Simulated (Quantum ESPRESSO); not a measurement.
# Near-edge structure at the N K edge of YN (Fm-3m), part 2 of 3

What does one-electron theory with a core hole give for the N K edge of YN (Fm-3m)?

Quantum ESPRESSO 7.5; X-ray absorption near-edge structure, plane-wave PAW PBE, one-electron final states by a Lanczos continued fraction.

So far. Step 2 (Ground state of the crystal): The mesh shows no gap, so the system is treated as a metal and the core electron is put at the Fermi level (neutral cell). Step 3 (Spectrum without a core hole, N atom 2): Main maxima below 24 eV (height): 6.2 eV (1.96), 10.3 eV (2.31), 12.8 eV (1.67), 16.6 eV (0.91), 20.0 eV (0.63) and 23.0 eV (1.11). A K edge sees empty p states on the absorber.

### 6. The atom with a core hole

Level of this step: all-electron atom with a core hole and its PAW potential, PBE, scalar-relativistic (Quantum ESPRESSO).

The frozen core must hold the hole, so the absorber gets a data set of its own.

Input file N.pbe-n-kjpaw-1sch.ld1.in:

```
&input
   title='N', zed=7., rel=1, iswitch=3, dft='PBE',
   config='1s1 2s2 2p4'
/
&inputp
   file_pseudopw='N.pbe-n-kjpaw-1sch.UPF', author='',
   lpaw=.true.,
   pseudotype=3,
   lloc=-1,
   rcloc=1.2,
   which_augfun='PSQ',
   rmatch_augfun_nc=.true.,
   nlcc=.true.,
   new_core_ps=.true.,
   rcore=0.7,
   tm=.true.,
   zval=6,
   lgipaw_reconstruction=.true., use_paw_as_gipaw=.true.
/
4
2S  1  0  2.00  0.00  1.00  1.30  0.0
2S  1  0  0.00  2.00  1.00  1.30  0.0
2P  2  1  4.00  0.00  0.90  1.35  0.0
2P  2  1  0.00  0.05  0.90  1.35  0.0
```

Started as:

```sh
$ ld1.x < N.pbe-n-kjpaw-1sch.ld1.in > N.pbe-n-kjpaw-1sch.ld1.out
```

The program printed:

```text
     [... banner and references ...]
PAW data will be used for GIPAW calculation
     --------------------------- All-electron run ----------------------------

     N
     scalar relativistic calculation

     atomic number is  7.00
     dft =PBE   lsd =0 sic =0 latt =0  beta=0.20 tr2=1.0E-14
     Exchange-correlation= PBE
                           (   1   4   3   4   0   0   0)
     mesh =1085 r(mesh) =  99.89202 a.u. xmin = -7.00 dx = 0.01250
     1 Ry =  13.60569312 eV, c = 137.03599908

     n l     nl                  e(Ry)          e(Ha)          e(eV)
     1 0     1S 1( 1.00)       -32.1720       -16.0860      -437.7227
     2 0     2S 1( 2.00)        -1.5515        -0.7757       -21.1088
     2 1     2P 1( 4.00)        -0.7016        -0.3508        -9.5456

     final scf error:  1.1E-15 reached in  22 iterations

     Etot =     -79.267264 Ry,     -39.633632 Ha,   -1078.486072 eV

     Ekin =      78.983621 Ry,      39.491811 Ha,    1074.626914 eV
     Encl =    -192.016326 Ry,     -96.008163 Ha,   -2612.515200 eV
     Eh   =      44.141757 Ry,      22.070878 Ha,     600.579199 eV
     Exc  =     -10.376317 Ry,      -5.188159 Ha,    -141.176986 eV

     normalization and overlap integrals

     s(1S/1S) =  1.000000  <r> =   0.2201  <r2> =    0.0652  r(max) =   0.1447
     s(1S/2S) = -0.000186
     s(2S/2S) =  1.000000  <r> =   1.2157  <r2> =    1.7986  r(max) =   0.9315
     s(2P/2P) =  1.000000  <r> =   1.2537  <r2> =    2.0826  r(max) =   0.8221

     ------------------------ End of All-electron run ------------------------

     --------------------- Generating PAW atomic setup --------------------

      Generating local potential from pseudized AE potential:
      Matching radius rcloc =   1.2000

[...]
(   1   4   3   4   0   0   0)
     mesh =1085 r(mesh) =  99.89202 a.u. xmin = -7.00 dx = 0.01250
     1 Ry =  13.60569312 eV, c = 137.03599908

     n l     nl                  e(Ry)          e(Ha)          e(eV)
[...]
final scf error:  1.1E-15 reached in  22 iterations

     Etot =     -79.267264 Ry,     -39.633632 Ha,   -1078.486072 eV

     Ekin =      78.983621 Ry,      39.491811 Ha,    1074.626914 eV
     Encl =    -192.016326 Ry,     -96.008163 Ha,   -2612.515200 eV
     Eh   =      44.141757 Ry,      22.070878 Ha,     600.579199 eV
     Exc  =     -10.376317 Ry,      -5.188159 Ha,    -141.176986 eV

     normalization and overlap integrals

     s(1S/1S) =  1.000000  <r> =   0.2201  <r2> =    0.0652  r(max) =   0.1447
     s(1S/2S) = -0.000186
     s(2S/2S) =  1.000000  <r> =   1.2157  <r2> =    1.7986  r(max) =   0.9315
     s(2P/2P) =  1.000000  <r> =   1.2537  <r2> =    2.0826  r(max) =   0.8221

     ------------------------ End of All-electron run ------------------------

     ---------------------- Testing the pseudopotential ----------------------

     N
     scalar relativistic calculation

     atomic number is  7.00   valence charge is  6.00
     dft = SLA  PW   PBX  PBC   lsd =0 sic =0 latt =0  beta=0.20 tr2=1.0E-14
     mesh =1085 r(mesh) =  99.89202 xmin = -7.00 dx = 0.01250

     n l     nl             e AE (Ry)        e PS (Ry)    De AE-PS (Ry)
     1 0     2S   1( 2.00)       -1.55147       -1.55148        0.00001
     2 1     2P   1( 4.00)       -0.70159       -0.70160        0.00001

     eps = 4.9E-17  iter =  4

     Etot =     -79.267264 Ry,     -39.633632 Ha,   -1078.486072 eV
     Etotps =   -34.539093 Ry,     -17.269546 Ha,    -469.928299 eV

     Ekin =      31.645173 Ry,      15.822587 Ha,     430.554515 eV
     Encl =     -82.680333 Ry,     -41.340167 Ha,   -1124.923239 eV
     Ehrt =      26.872380 Ry,      13.436190 Ha,     365.617354 eV
     Ecxc =     -10.376313 Ry,      -5.188156 Ha,    -141.176929 eV
     (Ecc =      -0.159581 Ry,      -0.079791 Ha,      -2.171215 eV)

     ---------------------- End of pseudopotential test ----------------------
```

The job ended after 0.76 s (1 MPI rank of Intel Xeon 6975P-C (Granite Rapids), shared host; peak memory 0.12 GiB).

Removing the core electron and adding it to the valence shell costs the free atom 403.3 eV.

### 7. Supercell with XCH, N atom 2

The holes are 6.0 Å apart. The excited electron is kept in the cell, where it fills the lowest empty states and screens the hole.

Input file scf.in:

```
&control
   calculation='scf', prefix='x', pseudo_dir='../pp', outdir='tmp', tprnfor=.true.
/
&system
   ibrav=0, nat=12, ntyp=3, nbnd=60
   ecutwfc=46, ecutrho=360
   occupations='smearing', smearing='mv', degauss=0.015
/
&electrons
   conv_thr=1.2e-07, electron_maxstep=120
   mixing_beta=0.5
/
ATOMIC_SPECIES
Y 1.0 Y.pbe-spn-kjpaw.UPF
N0 1.0 N.pbe-n-kjpaw-1sch.UPF
N 1.0 N.pbe-n-kjpaw.UPF
CELL_PARAMETERS angstrom
  2.43850000 4.87700000 2.43850000
  2.43850000 -4.87700000 2.43850000
  2.43850000 -2.43850000 -4.87700000
ATOMIC_POSITIONS crystal
Y    0.00000000 0.00000000 0.00000000
Y    0.66666667 0.00000000 0.33333333
Y    0.50000000 0.50000000 0.00000000
Y    0.33333333 0.00000000 0.66666667
Y    0.16666667 0.50000000 0.33333333
Y    0.83333333 0.50000000 0.66666667
N0   0.75000000 0.25000000 0.00000000
N    0.41666667 0.25000000 0.33333333
N    0.25000000 0.75000000 0.00000000
N    0.08333333 0.25000000 0.66666667
N    0.91666667 0.75000000 0.33333333
N    0.58333333 0.75000000 0.66666667
K_POINTS automatic
5 5 5 0 0 0
```

Started as:

```sh
$ OMP_NUM_THREADS=1 mpirun --oversubscribe --bind-to none -np 4 pw.x -nk 4 -in scf.in > scf.out
```

The program printed:

```text
     [... banner and references ...]
[banner, memory and clock lines left out]
using ibrav=0 with symmetry is DISCOURAGED, use correct ibrav instead

     G-vector sticks info

     bravais-lattice index     =            0
     lattice parameter (alat)  =      11.2875  a.u.
     unit-cell volume          =    1174.2110 (a.u.)^3
     number of atoms/cell      =           12
     number of atomic types    =            3
     number of electrons       =        97.00
     number of Kohn-Sham states=           60
     kinetic-energy cutoff     =      46.0000  Ry
     charge density cutoff     =     360.0000  Ry
     scf convergence threshold =      1.2E-07
     mixing beta               =       0.5000
     number of iterations used =            8  plain     mixing
     Exchange-correlation= SLA  PW   PBX  PBC
                           (   1   4   3   4   0   0   0)

     celldm(1)=  11.287487  celldm(2)=   0.000000  celldm(3)=   0.000000
     celldm(4)=   0.000000  celldm(5)=   0.000000  celldm(6)=   0.000000

     crystal axes: (cart. coord. in units of alat)
               a(1) = (   0.408248   0.816497   0.408248 )
               a(2) = (   0.408248  -0.816497   0.408248 )
               a(3) = (   0.408248  -0.408248  -0.816497 )

     reciprocal axes: (cart. coord. in units 2 pi/alat)
               b(1) = (  1.020621  0.612372  0.204124 )
               b(2) = (  0.612372 -0.612372  0.612372 )
               b(3) = (  0.816497 -0.000000 -0.816497 )

     ../pp/Y.pbe-spn-kjpaw.UPF
     Pseudo is Projector augmented-wave + core cor, Zval = 11.0
     Shape of augmentation charge: PSQ
     Using radial grid of 1223 points,  6 beta functions with:
[...]
End of self-consistent calculation

          k = 0.0000 0.0000 0.0000 (  6147 PWs)   bands (ev):

   -28.4943 -28.3705 -28.3426 -28.3420 -28.3391 -28.3386  -9.3446  -9.0124
    -8.9728  -8.9045  -8.8629  -8.8001  -8.7310  -8.6505  -8.6048  -8.4215
    -8.3856  -8.3513  -8.3182  -8.2193  -8.2134  -8.1398  -8.1366  -8.1349
    -2.7634  -0.2804   0.5653   0.5947   0.5956   1.1305   7.4947   7.8687
     7.8694   9.1452   9.5829   9.6445   9.9060   9.9160  10.4153  10.4233
    10.6546  10.6783  10.6960  10.7009  10.7651  12.0555  12.0708  12.1038
    15.4478  15.4506  15.4512  15.6208  15.8912  16.2234  16.3577  16.4071
    16.5314  16.7413  17.3640  17.9146

     [... bands of 38 further k-points ...]

     the Fermi energy is    13.6264 ev

!    total energy              =   -1873.40259096 Ry
     total all-electron energy =    -41253.364401 Ry
     estimated scf accuracy    <       0.00000005 Ry
     smearing contrib. (-TS)   =      -0.00039198 Ry
     internal energy E=F+TS    =   -1873.40219898 Ry

     The total energy is F=E-TS. E is the sum of the following terms:
     one-electron contribution =     -37.53496328 Ry
     hartree contribution      =      79.38179809 Ry
     xc contribution           =    -144.19735383 Ry
     ewald contribution        =    -521.67900177 Ry
     one-center paw contrib.   =   -1249.37267820 Ry

     convergence has been achieved in  13 iterations

     Forces acting on atoms (cartesian axes, Ry/au):

     atom    1 type  1   force =    -0.00135018    0.02685509   -0.00135018
     atom    2 type  1   force =    -0.00133492    0.00127878   -0.02683269
     atom    3 type  1   force =     0.00135018   -0.02685509    0.00135018
[...]
atom   11 type  3   force =     0.00040462   -0.00000000   -0.00040462
     atom   12 type  3   force =    -0.00040462    0.00000000    0.00040462

     Total force =     0.065916     Total SCF correction =     0.000112

     XML data file, charge density, pseudopotentials, collected wavefunctions
```

The job ended after 68 s (4 MPI ranks; peak memory 0.3 GiB).

Energy with the hole: -561280.616 eV, cores included.

### 8. Spectrum with XCH, N atom 2

The Lanczos recursion gives the spectrum without computing empty bands; each polarisation needs a run of its own on the full k mesh. xe0 is set between filled and empty states, and states below it are cut, here at the Fermi level, which holds the excited electron. The file of filecore holds the core orbital, taken from the hole-free data set.

Input file xspectra.in:

```
&input_xspectra
   calculation='xanes_dipole', edge='K'
   prefix='x', outdir='tmp', xiabs=2, xe0=13.6264
   xonly_plot=.false., x_save_file='xanes.sav'
   xniter=3000, xcheck_conv=20, xerror=0.005
   xcoordcrys=.false., xepsilon(1)=1, xepsilon(2)=0, xepsilon(3)=0
/
&plot
   xnepoint=413, xemin=-10, xemax=45, terminator=.true., cut_occ_states=.true.
   xgamma=0.4
/
&pseudos
   filecore='../N.wfc'
/
&cut_occ
   cut_desmooth=0.1, cut_stepl=0.05, cut_stepu=0.05, cut_ierror=1e-5
/
6 5 6 0 0 0
```

xspectra_1.in, as its differences from xspectra.in of step 8:

```diff
@@ -5,3 +5,3 @@
    xniter=3000, xcheck_conv=20, xerror=0.005
-   xcoordcrys=.false., xepsilon(1)=1, xepsilon(2)=0, xepsilon(3)=0
+   xcoordcrys=.false., xepsilon(1)=0, xepsilon(2)=1, xepsilon(3)=0
 /
```

Started as:

```sh
$ OMP_NUM_THREADS=1 mpirun --oversubscribe --bind-to none -np 4 xspectra.x -nk 4 -in xspectra.in > xspectra.out
```

The program printed:

```text
     [... banner and references ...]
Reading input_file

     calculation: xanes_dipole

     xepsilon  [cartesian coordinates]:   1.000000   0.000000   0.000000

     xonly_plot: FALSE
        => complete calculation: Lanczos + spectrum plot

     filecore (core-wavefunction file): ../N.wfc

     main plot parameters:
        cut_occ_states: TRUE
        gamma_mode:  constant
        -> using xgamma [eV]:  0.40
        xemin [eV]: -10.00
        xemax [eV]:  45.00
        xnepoint:  413
        xe0 [eV]:  13.626400 (energy zero read in input file)

     WARNING: variable ef_r is obsolete

                      Reading SCF save directory: x.save

     tmp/x.save/

     Exchange-correlation= PBE
                           (   1   4   3   4   0   0   0)

     G-vector sticks info

                           Getting the Fermi energy

     From SCF save directory:
        ehomo [eV]:   13.9456 (highest occupied level)
        elumo [eV]:   14.0326 (lowest occupied level)
        ef    [eV]:   13.9456

     -> ef (in eV) will be written in x_save_file

                           Energy zero of the spectrum

     -> ef will NOT be used as energy zero of the spectrum
       (because xe0 read in input file)

     G-vector sticks info

     bravais-lattice index     =            0
     lattice parameter (alat)  =      11.2875  a.u.
     unit-cell volume          =    1174.2110 (a.u.)^3
     number of atoms/cell      =           12
     number of atomic types    =            3
     number of electrons       =        97.00
     number of Kohn-Sham states=           60
     kinetic-energy cutoff     =      46.0000  Ry
     charge density cutoff     =     360.0000  Ry
     Exchange-correlation= PBE
                           (   1   4   3   4   0   0   0)

     celldm(1)=  11.287487  celldm(2)=   0.000000  celldm(3)=   0.000000
     celldm(4)=   0.000000  celldm(5)=   0.000000  celldm(6)=   0.000000

     crystal axes: (cart. coord. in units of alat)
               a(1) = (   0.408248   0.816497   0.408248 )
               a(2) = (   0.408248  -0.816497   0.408248 )
               a(3) = (   0.408248  -0.408248  -0.816497 )

     reciprocal axes: (cart. coord. in units 2 pi/alat)
               b(1) = (  1.020621  0.612372  0.204124 )
               b(2) = (  0.612372 -0.612372  0.612372 )
               b(3) = (  0.816497 -0.000000 -0.816497 )

     ../pp/Y.pbe-spn-kjpaw.UPF
     Pseudo is Projector augmented-wave + core cor, Zval = 11.0
     Shape of augmentation charge: PSQ
     Using radial grid of 1223 points,  6 beta functions with:
                l(1) =   0
                l(2) =   0
                l(3) =   1
                l(4) =   1
                l(5) =   2
[...]
Q(r) pseudized with 0 coefficients

     ../pp/N.pbe-n-kjpaw-1sch.UPF
     Pseudo is Projector augmented-wave + core cor, Zval =  6.0
     Shape of augmentation charge: PSQ
     Using radial grid of 1085 points,  4 beta functions with:
[...]
Q(r) pseudized with 0 coefficients

     ../pp/N.pbe-n-kjpaw.UPF
     Pseudo is Projector augmented-wave + core cor, Zval =  5.0
     Shape of augmentation charge: PSQ
     Using radial grid of 1085 points,  4 beta functions with:
[...]
l(2) =   0
                l(3) =   1
                l(4) =   1
     Q(r) pseudized with 0 coefficients

     atomic species   valence    mass     pseudopotential
     Y                11.00     1.00000     Y ( 1.00)
     N0                6.00     1.00000     N ( 1.00)
     N                 5.00     1.00000     N ( 1.00)

      4 Sym. Ops., with inversion, found

   Cartesian axes

     site n.     atom                  positions (alat units)
         1        Y      tau(   1) = (   0.0000000   0.0000000   0.0000000  )
         2        Y      tau(   2) = (   0.4082483   0.4082483   0.0000000  )
         3        Y      tau(   3) = (   0.4082483   0.0000000   0.4082483  )
         4        Y      tau(   4) = (   0.4082483  -0.0000000  -0.4082483  )
[...]
9        N      tau(   9) = (   0.4082483  -0.4082483   0.4082483  )
        10        N      tau(  10) = (   0.4082483  -0.4082483  -0.4082483  )
        11        N      tau(  11) = (   0.8164966   0.0000000   0.4082483  )
        12        N      tau(  12) = (   0.8164966  -0.4082483  -0.0000000  )

     number of k points=   180  Marzari-Vanderbilt smearing, width (Ry)=  0.0150

     Number of k-points >= 100: set verbosity='high' to print them.

     Dense  grid:   135093 G-vectors     FFT dimensions: (  72,  72,  72)

     Smooth grid:    49541 G-vectors     FFT dimensions: (  50,  50,  50)

     The potential is recalculated from file :
     tmp/x.save/charge-density

     Starting wfcs are  102 atomic wfcs
     Checking if some PAW data can be deallocated...

               Reading core wavefunction file for the absorbing atom

     ../N.wfc successfully read

                              Attributing the PAW radii
                     for the absorbing atom [units: Bohr radius]

        PAW proj 1: r_paw(l= 0)= 1.95  (1.5*r_cut)
        PAW proj 2: r_paw(l= 0)= 1.95  (1.5*r_cut)
        PAW proj 3: r_paw(l= 1)= 2.03  (1.5*r_cut)
        PAW proj 4: r_paw(l= 1)= 2.03  (1.5*r_cut)

        NB: The calculation will not necessary use all these r_paw values.
            - For a edge in the electric-dipole approximation,
              only the r_paw(l=1) values are used.
            - For a K edge in the electric-quadrupole approximation,
              only the r_paw(l=2) values are used.

            - For a L2 or L3 edge in the electric-quadrupole approximation,

              all projectors (s, p and d) are used.

                          Starting XANES calculation
                     in the electric dipole approximation

     Method of calculation based on the Lanczos recursion algorithm
        - STEP 1: Construction of a kpoint-dependent Lanczos basis,
          in which the Hamiltonian is tridiagonal (each 'iter'
          corresponds to the calculation of one more Lanczos vector)
        - STEP 2: Calculation of the cross-section as a continued fraction
          averaged over the k-points.

     ... Begin STEP 1 ...

        Radial transition matrix element(s) used in the calculation of the
        initial vector of the Lanczos basis (|tilde{phi}_abs> normalized)
        | For PAW proj. (l=1) #1: radial matrix element =   0.182641944
        | For PAW proj. (l=1) #2: radial matrix element =   0.220604813

NB: the    45 k-point are not all listed below because npool=  4
        |-------------------------------------------------------------
        ! k-point #     1:  ( 0.0000,  0.0000,  0.0000),  0.0111,   1
        |-------------------------------------------------------------
 okvan= T
        |   Norm of the initial Lanczos vector: 0.14610267E+00
        |   Estimated error at iter     20:   1.00709748
        |   Estimated error at iter     40:   0.41142202
        |   Estimated error at iter     60:   0.24179909
        |   Estimated error at iter     80:   0.21593591
        |   Estimated error at iter    100:   0.08368218
[...]
!   => CONVERGED at iter    360 with error=  0.00407528
        |-------------------------------------------------------------
        ! k-point #     2:  ( 0.1361, -0.0000, -0.1361),  0.0111,   1
        |-------------------------------------------------------------
 okvan= T
        |   Norm of the initial Lanczos vector: 0.14610457E+00
[...]
!   => CONVERGED at iter    500 with error=  0.00373734
        |-------------------------------------------------------------
     [... 42 further k-points ...]
        ! k-point #    45:  ( 0.6872, -0.1429,  0.0068),  0.0111,   1
        |-------------------------------------------------------------
 okvan= T
        |   Norm of the initial Lanczos vector: 0.14610806E+00
[...]
|   Estimated error at iter    340:   0.00834035
        |   Estimated error at iter    360:   0.00682906
        |   Estimated error at iter    380:   0.00845318
        !   => CONVERGED at iter    400 with error=  0.00342281

     Results of STEP 1 successfully written in x_save_file
     x_save_file name:
     ->  xanes.sav
     x_save_file version:  2

     ... End STEP 1 ...

     ... Begin STEP 2 ...

     The spectrum is calculated using the following parameters:
        xe0 [eV]:   13.6264
        the occupied states are elimintate from the spectrum
        xemin [eV]: -10.00
        xemax [eV]:  45.00
        xnepoint:  413
        constant broadening parameter [eV]:    0.400
        Core level energy [eV]:  -409.9
         (from electron binding energy of neutral atoms in X-ray data booklet)

     Cross-section successfully written in xanes.dat

     ... End STEP 2 ...

                                END JOB XSpectra
```

It took 2.8 min on 4 MPI ranks; peak memory 0.21 GiB.

The N K spectrum, N atom 2, excited-electron core hole (neutral cell) (energy from the energy zero of the input (xe0, at the border of filled and empty states); intensity scaled to a mean of 1 over the first 20 eV; the points at xe0, where the cut of filled states can leave a spike, are interpolated):

```
E (eV)  intensity
  -2.0       0.06
  -0.5       0.14
   1.0       0.67
   2.5       1.34
   4.0       2.14
   5.5       1.46
   7.0       1.38
   8.5       1.89
  10.0       0.85
  11.5       1.04
  13.0       0.61
  14.5       0.63
  16.0       0.26
  17.5       0.27
  19.0       0.65
  20.5       0.64
  22.0       1.25
  23.5       2.34
  25.0       0.75
  26.5       0.51
  28.0       0.43
  29.5       0.51
  31.0       0.44
```

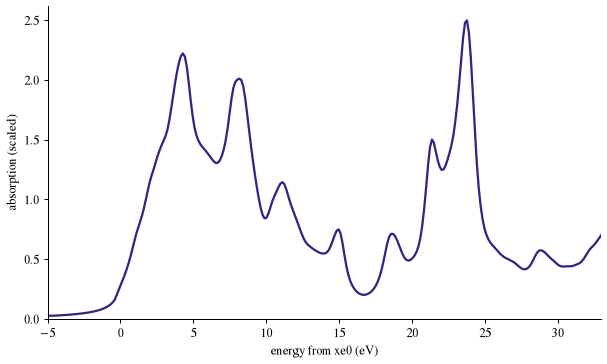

The N K edge, N atom 2, excited-electron core hole (neutral cell): main maxima at 4.3, 8.2 and 23.8 eV.

Main maxima below 24 eV (height): 4.3 eV (2.22), 8.2 eV (2.01), 11.1 eV (1.14), 15.0 eV (0.75), 21.4 eV (1.50) and 23.8 eV (2.50). A K edge sees empty p states; the first features are N p mixed into the empty d states of the Y neighbours, and the broad ones above probably into the cations' higher empty bands.

The total-energy difference is 402.83 eV. One term is added: -7.82 eV, since the hole is spin-paired here and a spin-polarised one costs that much less in the free atom (computed apart). The photon energy is then 395.01 eV. The functional leaves an error of a few eV in such absolute values.

(Continued in part 3 of 3.)

[Banner, clock and machine lines of the logs are left out without a mark of their own.]

[Logs are printed without paths, hosts, clocks, repeated set-up lines and the standing remarks that a program may print on its own settings, such as how far it seeks lower states.]

[Hosts, paths, dates, database ids (printed as entryN), source tags and the programs' standing remarks are cut or masked in the printed files.]

[Lists of maxima count a maximum above −3 eV only where it reaches 4 % of the highest in the window and stands out from its surroundings by 2 % of it (1.5 % where it reaches 55 %); shoulders and weaker maxima are passed over, and of the rest the first, up to two pre-edge ones and the few strongest are named.]
